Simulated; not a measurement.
# NaNiO₂: magnetic order against temperature

NaNiO₂ (space group R3̄m, No. 166), a = 2.945 Å and c = 15.519 Å. Classical Heisenberg spins (512 of them), simulated by Monte Carlo with exchange couplings computed with LDA with a Hubbard term (U − J = 3.6 eV on Ni, a chosen value on which the result depends).

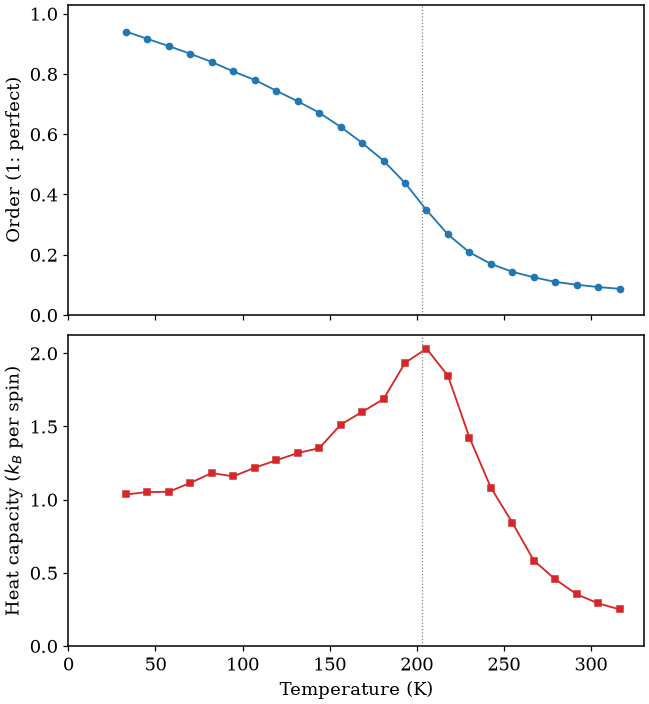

The heat capacity peaks near 203 K, where the ferromagnetic order breaks down; the grid of temperatures makes this uncertain by some 12 K. Mean-field theory with the same couplings puts the transition at 275 K, about 40 % higher, because it leaves out the fluctuations of neighbouring spins. Couplings and temperature belong to the order that was computed; the real material may order differently. Above the peak a little order remains because the simulated piece of crystal is finite, and the scatter of the points is statistical. Towards low temperature the heat capacity tends to one k_B per spin, not to zero: the spins are classical vectors.

Whether NaNiO₂ takes this structure at room conditions isn't tested here.

Run time: 5.5 min on 2 threads of Arm Neoverse V2, shared host (SCF, exchange couplings and bands, from a saved state, LDA+U, spin-polarised, NaNiO2, 4 atoms, k-mesh 10×10×10, cutoff 420 eV). The earlier runs whose files it reads are not counted.
